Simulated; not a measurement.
## Single-point calculation of CdTe

CdTe (P1, 8 atoms in the cell), computed with DFT PBE, scalar-relativistic, plane waves, PAW, no spin polarisation.

The structure derives from an entry of the Crystallography Open Database. It belongs to a series of runs on one base structure; here: all atoms moved at random (sigma 0.15 A a component), cell strained at random (sigma 0.03). Figures and captions count atoms from 1; the log counts them from 0 in places.

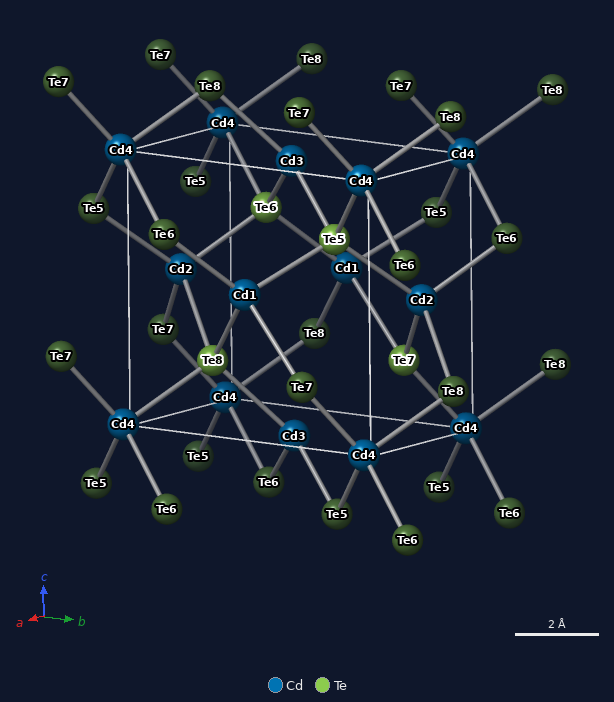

Figure 1. The structure (ball-and-stick view of the cell of the calculation, seen slightly off an axis; neighbours outside the cell are drawn fainter; atoms are numbered from 1 in the order of the input). An atom can appear more than once, as a periodic image.

**Key numbers**

| quantity | value |
| --- | --- |
| outcome | converged |
| space group (tolerance 0.01 Å) | P1 (1) |
| electrons treated | 144 |
| free energy | −60939.4771 eV |
| Fermi energy | 8.201 eV |
| gap on the k-point mesh | 0.56 eV |
| pressure | 5.61 GPa |
| largest force (length of the vector) | 3.969 eV/Å |
| hardware | 1 thread of Intel Xeon @ 2.50GHz (Skylake/Cascade Lake), 189 GiB of memory available, shared host |
| wall time | 2.4 min |
| peak memory | 0.83 GiB |

The cell is under a pressure of 5.6 GPa at this level, so it is not at its equilibrium volume.

**Input file**
```yaml
crystal:
  lattice:
    - [6.2846089958, 0.0879281119, -0.0772700069]
    - [-0.0879281119, -6.3121181897, 0.2562357565]
    - [0.0772700069, 0.2562357565, -6.7406604357]
  atoms:
    - { symbol: Cd, position: [0.0033796078, 0.483610699, 0.5299630657] }
    - { symbol: Cd, position: [0.4722086969, -0.0059591292, 0.516477974] }
    - { symbol: Cd, position: [0.5493945382, 0.4912945169, -0.0258808154] }
    - { symbol: Cd, position: [0.0193660658, -0.0197375262, 0.0039457751] }
    - { symbol: Te, position: [0.7461930976, 0.7494592295, 0.7368260469] }
    - { symbol: Te, position: [0.2583164571, 0.2594654912, 0.7502534003] }
    - { symbol: Te, position: [0.2133277044, 0.8073210462, 0.2509536038] }
    - { symbol: Te, position: [0.7378138321, 0.2345456726, 0.2374609496] }
basis:
  ecutwfc: 420
kpoints:
  mp_grid: { grid: [4, 4, 4] }
hamiltonian:
  xc: pbe
scf:
  occupations: { method: gaussian, width: 0.05 }
output:
  forces: true
  stress: true
  eigenvalues: true
  write_density: true
  write_potential: true
  elf: true
  volumetric_format: npy
```

Command:
```bash
dft run input.yaml --threads 1 --pin off --max-ram 2560MiB --backend cpu --events-out ev --progress --plain --runs-dir out
```

**Output**
```
Engine: dft, x86_64-unknown-linux-gnu
Pseudopotentials: kind: paw
Pseudopotential: Cd, paw, valence charge 20, recommended cutoff 420 eV (normal), Cd.paw
Pseudopotential: Te, paw, valence charge 16, recommended cutoff 420 eV (normal), Te.paw
Functional definition: PBE
  parameter kappa = 0.804
  parameter beta = 0.06672455060314922
  exchange = pbe_x(kappa = kappa, mu = beta*pi^2/3)
  correlation = pbe_c(beta = beta)
Crystal: 8 atoms, lattice volume = 266.898 Å³
Basis set: ecut = 420 eV, 5231 PW (Γ), exchange–correlation on 90×90×96 points (8 copies of the dense FFT grid, shifted against one another)
Bands: 87, of which v1, the nominal top of the filled ones, is band 72 counted from 1 (71 counted from 0)
Symmetry: 1 space group operations
Space group: P1 (ITA 1), of the structure as read, at distance tolerance 6.4e-5 Å
k-points: 36 of 64 (time reversal used)
Non-local potential: Cd, projectors of the file, l = 0: 3, l = 1: 2, l = 2: 2, l = 3: 1
Non-local potential: Te, projectors of the file, l = 0: 2, l = 1: 2, l = 2: 2, l = 3: 2
PAW form: soft (Blöchl's): semilocal exchange-correlation on the pseudo side does not see the compensation charge
PAW one-centre angular grid: Cd, 590 points (default); XC on 64 Gauss nodes
PAW one-centre angular grid: Te, 590 points (default); XC on 64 Gauss nodes
Initial density: superposition of atomic densities (neutral atoms: chi_scale 0, normalization atom), corrected by the library's trained network
Initial wavefunctions: pseudopotential atomic-orbital guess
Functional: x = pbe(κ = 0.804, μ = 0.2195149727645171), c = pbe(β = 0.06672455060314922)
SCF iter   1: F=—  HF=-60939.477587 eV  |F-HF|=—  |Δ(HF+E_count)|=         —  Δρ=1.19e-3  dr2=9.24e-3  ethr=1.77e-3  ⟨swp⟩=6.5  Hψ=12601  notcnv=0  defer=86
preconditioner: auto → Resta (q_TF=auto, 2.462 Å⁻¹)  ε∞=3.9  [insulator: Δε(μ)=0.559 eV  Ē_g=11.369 eV  σ=0.050 eV  W_gap=1.00  n_scr=76 (ndim 8)  ℏωp=19.3 eV  f_vac=0.177  D(μ)=0.00/eV (n_scr^D=0)  ε∞_Penn≈3.9]
SCF iter   2: F=—  HF=-60939.477217 eV  |F-HF|=—  |Δ(HF+E_count)|=   3.70e-4  Δρ=7.06e-4  dr2=3.18e-3  ethr=6.42e-6  ⟨swp⟩=2.0  Hψ=4983  notcnv=0  defer=166
SCF iter   3: F=—  HF=-60939.477064 eV  |F-HF|=—  |Δ(HF+E_count)|=   1.52e-4  Δρ=2.14e-4  dr2=2.08e-4  ethr=2.21e-6  ⟨swp⟩=2.0  Hψ=4104  notcnv=0  defer=166
SCF iter   4: F=—  HF=-60939.477065 eV  |F-HF|=—  |Δ(HF+E_count)|=   6.36e-7  Δρ=9.86e-5  dr2=4.80e-5  ethr=1.44e-7  ⟨swp⟩=2.0  Hψ=4824  notcnv=0  defer=166
SCF iter   5: F=—  HF=-60939.477057 eV  |F-HF|=—  |Δ(HF+E_count)|=   7.98e-6  Δρ=4.00e-5  dr2=5.99e-6  ethr=3.33e-8  ⟨swp⟩=2.0  Hψ=4104  notcnv=0  defer=166
SCF iter   6: F=—  HF=-60939.477064 eV  |F-HF|=—  |Δ(HF+E_count)|=   7.22e-6  Δρ=1.79e-5  dr2=7.66e-7  ethr=4.16e-9  ⟨swp⟩=2.0  Hψ=5256  notcnv=0  defer=166
SCF iter   7: F=—  HF=-60939.477065 eV  |F-HF|=—  |Δ(HF+E_count)|=   6.84e-7  Δρ=6.67e-6  dr2=1.43e-7  ethr=5.32e-10  ⟨swp⟩=2.1  Hψ=5258  notcnv=0  defer=166
SCF iter   8: F=-60939.477065 eV  HF=-60939.477065 eV  |F-HF|=1.14e-8  |Δ(HF+E_count)|=   1.61e-7  Δρ=1.22e-6  dr2=6.35e-9  ethr=6.94e-11  ⟨swp⟩=16.3  Hψ=23962  notcnv=0
SCF 1 converged in 8 iterations: F = -60939.477065 eV  dr2 = 6.35e-9
  greatest PAW one-centre occupation: 1.000 electrons in one spin orbital (limit 2), on the Cd atom at site 3 (counted from 0), in its partial waves of l = 0
SCF converged after 8 iterations
Free energy (F): -60939.477065 eV
Harris-Foulkes:  -60939.477065 eV  (|F-HF|=1.14e-8)
Internal energy: -60939.477065 eV  (E = F + TS)
E sigma→0 (E₀):  -60939.477065 eV
Fermi energy:    8.201493 eV
--- Per-component energies (eV) ---
  E_band       = -3136.859578
  E_kinetic    = 2747.529764
  E_local      = -21706.912175  (includes V_loc(G=0)·N_el)
  E_nonlocal   = -1107.175629
  E_hartree    = 10958.560975
  E_xc         = -1206.549089
  E_vxc        = -1306.411498  (∫ρ·V_xc dr)
  E_paw        = -34982.935164  (= ΣΔE_a)
  E_vpaw       = -3681.011827  (= ΣTr[D̂ρ^β])
  E_aug_tail   = -0.000704  (compensation charges beyond the density's cutoff)
  E_ewald      = -15641.995042
  E_smearing   = -0.000000  (= −TS)
  E_closure    = -0.000000  (closes the sum)
  Σ components = -60939.477065   (vs F -60939.477065, Δ=0.00e0)
--- Forces (eV/Å), atoms counted from 1 ---
  atom   1  Cd     0.11676031     0.16663484     1.48097698
  atom   2  Cd     1.35304945     0.23907028     0.55875392
  atom   3  Cd    -0.50534502     0.03475379    -1.35876112
  atom   4  Cd    -1.45303408    -1.69626465     2.17863626
  atom   5  Te    -0.09693957    -1.18484931     0.19418434
  atom   6  Te    -0.93330235    -0.33569894    -0.99436613
  atom   7  Te     1.50995362     3.31149527    -1.58298963
  atom   8  Te     0.00886164    -0.53514033    -0.47643345
  max |Σ_I F_I| component: 4.00e-6 eV/Å
--- Stress (GPa, compression-positive) ---
        5.756643       1.224207      -1.291241
        1.224207       5.543610       0.723072
       -1.291241       0.723072       5.531453
  P = ⅓ Tr σ = 5.6106 GPa (56.106 kbar)
--- Band table (eV; the first three rows and the last of 36) ---
  k-point 0: bands = ["-94.6109", "-94.6051", "-94.5313", "-94.5303", "-55.7297", "-55.6829", "-55.6726", "-55.6585", "-55.6553", "-55.6453", "-55.6077", "-55.6030", "-55.6001", "-55.5950", "-55.5807", "-55.5773", "-28.6044", "-28.5948", "-28.5745", "-28.5658", "-28.5653", "-28.5621", "-28.5615", "-28.5372", "-28.5162", "-28.5149", "-28.1159", "-28.0950", "-28.0804", "-28.0798", "-28.0692", "-28.0388", "-28.0358", "-28.0330", "-27.9533", "-27.9521", "-3.8141", "-3.3841", "-3.1406", "-2.7134", "-0.9132", "-0.7765", "-0.7479", "-0.7110", "-0.6892", "-0.6513", "-0.6016", "-0.5646", "-0.5601", "-0.5232", "-0.5015", "-0.4721", "-0.4686", "-0.4340", "-0.4290", "-0.4119", "-0.3887", "-0.0475", "0.1130", "0.1268", "3.0395", "3.4717", "3.5657", "5.3999", "5.5363", "5.8863", "5.9498", "6.1032", "6.2815", "7.3350", "7.9080", "7.9191", "8.4836", "9.5334", "9.8414", "10.1475", "10.5978", "10.8212", "11.2094", "12.3959", "12.5376", "12.8410", "15.0935", "15.5790", "15.8046", "16.1491", "16.4708"]
  k-point 1: bands = ["-94.6109", "-94.6051", "-94.5313", "-94.5303", "-55.7297", "-55.6829", "-55.6726", "-55.6585", "-55.6553", "-55.6453", "-55.6077", "-55.6030", "-55.6001", "-55.5950", "-55.5807", "-55.5773", "-28.6044", "-28.5948", "-28.5745", "-28.5658", "-28.5653", "-28.5621", "-28.5615", "-28.5372", "-28.5162", "-28.5149", "-28.1159", "-28.0950", "-28.0804", "-28.0798", "-28.0692", "-28.0388", "-28.0358", "-28.0330", "-27.9533", "-27.9521", "-3.7635", "-3.3848", "-3.1824", "-2.7220", "-0.9086", "-0.7689", "-0.7413", "-0.7099", "-0.6797", "-0.6559", "-0.5956", "-0.5750", "-0.5507", "-0.5264", "-0.5093", "-0.4800", "-0.4627", "-0.4584", "-0.4301", "-0.4154", "-0.3943", "-0.1868", "0.1328", "0.1779", "3.2869", "3.5334", "3.7989", "5.2314", "5.3679", "5.7914", "5.9452", "6.0666", "6.2782", "6.4417", "7.5464", "7.6544", "9.5526", "10.0488", "10.3476", "10.4820", "10.9020", "11.1775", "11.7546", "12.1865", "13.0434", "13.1293", "14.0029", "14.4345", "14.7891", "15.0802", "15.5229"]
  k-point 2: bands = ["-94.6109", "-94.6051", "-94.5313", "-94.5303", "-55.7297", "-55.6829", "-55.6726", "-55.6585", "-55.6553", "-55.6453", "-55.6077", "-55.6030", "-55.6001", "-55.5950", "-55.5807", "-55.5773", "-28.6044", "-28.5948", "-28.5745", "-28.5658", "-28.5653", "-28.5621", "-28.5615", "-28.5372", "-28.5162", "-28.5149", "-28.1159", "-28.0950", "-28.0804", "-28.0798", "-28.0692", "-28.0388", "-28.0358", "-28.0330", "-27.9533", "-27.9521", "-3.7019", "-3.3857", "-3.2359", "-2.7299", "-0.9042", "-0.7677", "-0.7359", "-0.7013", "-0.6633", "-0.6436", "-0.5880", "-0.5863", "-0.5417", "-0.5379", "-0.5173", "-0.5034", "-0.4767", "-0.4555", "-0.4326", "-0.4052", "-0.3910", "-0.3405", "0.1594", "0.2241", "3.3954", "3.5817", "4.7425", "4.8167", "5.1393", "5.3309", "5.6986", "5.7488", "6.4000", "6.6220", "7.1869", "7.2660", "10.3116", "10.6543", "10.8850", "11.0980", "11.5469", "11.6838", "11.9091", "12.4653", "12.9637", "13.2092", "13.5993", "13.9195", "14.0702", "14.1270", "14.2261"]
  k-point 35: bands = ["-94.6109", "-94.6051", "-94.5313", "-94.5303", "-55.7297", "-55.6829", "-55.6726", "-55.6585", "-55.6553", "-55.6453", "-55.6077", "-55.6030", "-55.6001", "-55.5950", "-55.5807", "-55.5773", "-28.6044", "-28.5948", "-28.5745", "-28.5658", "-28.5653", "-28.5622", "-28.5615", "-28.5372", "-28.5162", "-28.5149", "-28.1159", "-28.0950", "-28.0804", "-28.0798", "-28.0692", "-28.0389", "-28.0357", "-28.0330", "-27.9533", "-27.9521", "-3.5353", "-3.5342", "-3.1832", "-2.7614", "-0.8967", "-0.7805", "-0.7462", "-0.7269", "-0.6842", "-0.6659", "-0.6258", "-0.5492", "-0.5447", "-0.5119", "-0.4967", "-0.4706", "-0.4412", "-0.4140", "-0.4103", "-0.3974", "-0.1991", "-0.0826", "-0.0139", "0.0236", "2.7761", "3.0824", "3.5361", "3.5941", "6.2655", "6.5488", "6.6622", "6.9446", "6.9760", "7.1027", "7.5661", "7.6080", "9.2410", "9.2985", "9.5227", "10.2071", "12.2945", "12.4737", "12.5695", "12.7651", "13.0928", "13.3466", "13.5804", "13.7241", "14.3190", "14.5874", "15.1217"]
```

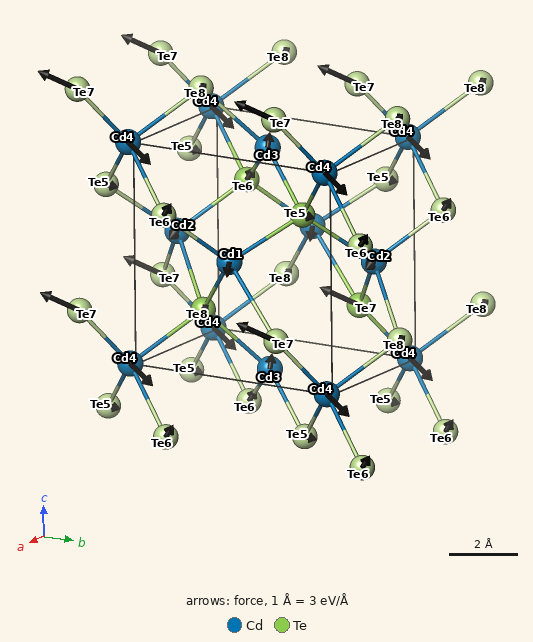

Figure 2. Forces on the atoms as black arrows (ball-and-stick view of the cell of the calculation, seen slightly off an axis; neighbours outside the cell are drawn fainter; atoms are numbered from 1 in the order of the input). The largest act on Te7 (3.97 eV/Å); Cd4 (3.12 eV/Å); Cd1 (1.49 eV/Å); Cd2 (1.48 eV/Å), among others. The geometry is not a stationary point of this energy.

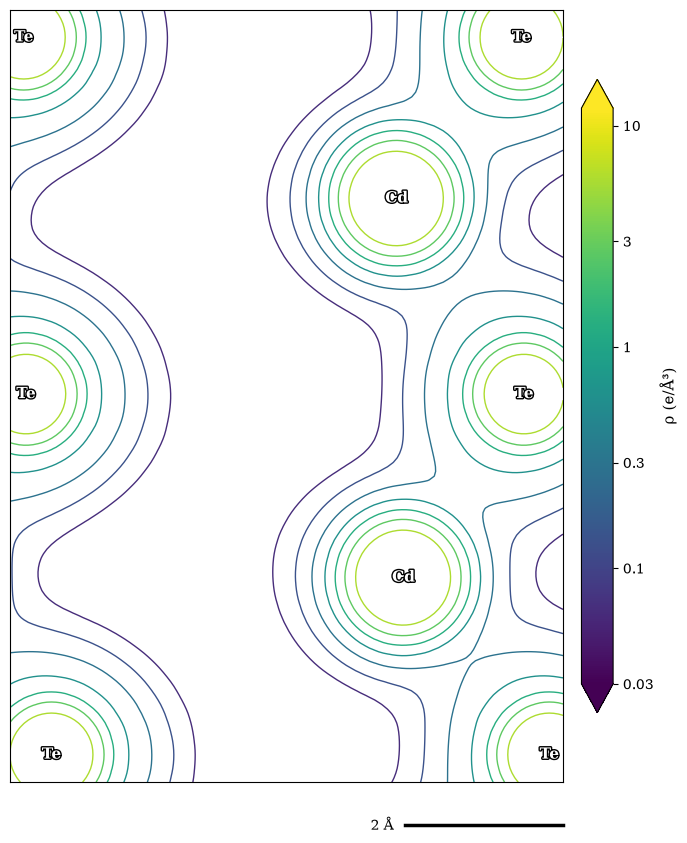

Figure 3. Valence pseudo-density on the (101) plane of the conventional cell. Cd–Te (2.59 Å): the density is about 0.49 e/Å³ at the midpoint. Cd–Te (2.80 Å): the density is about 0.36 e/Å³ at the midpoint. Away from the nuclei the density in this plane falls to 0.007 e/Å³ at its lowest. In a PAW calculation such maps are meaningful between the atoms, not at the nuclei.

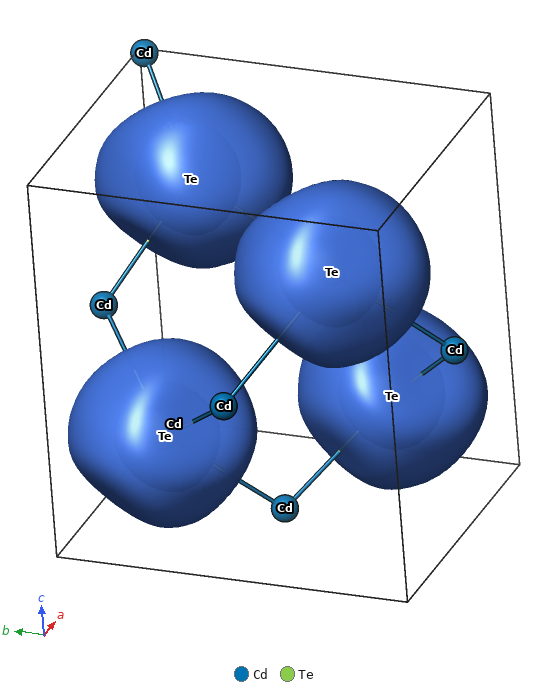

Figure 4. Isosurface of the electron localisation function at 0.5 (blue), seen at an oblique angle. Core shells and regions of very low density are left out. Sticks mark near contacts. The outline is the cell set on symmetry axes. Values along the shortest contacts: Cd–Te (2.43 Å): the ELF is about 0.40 at the midpoint. Cd–Te (2.59 Å): the ELF is about 0.45 at the midpoint.
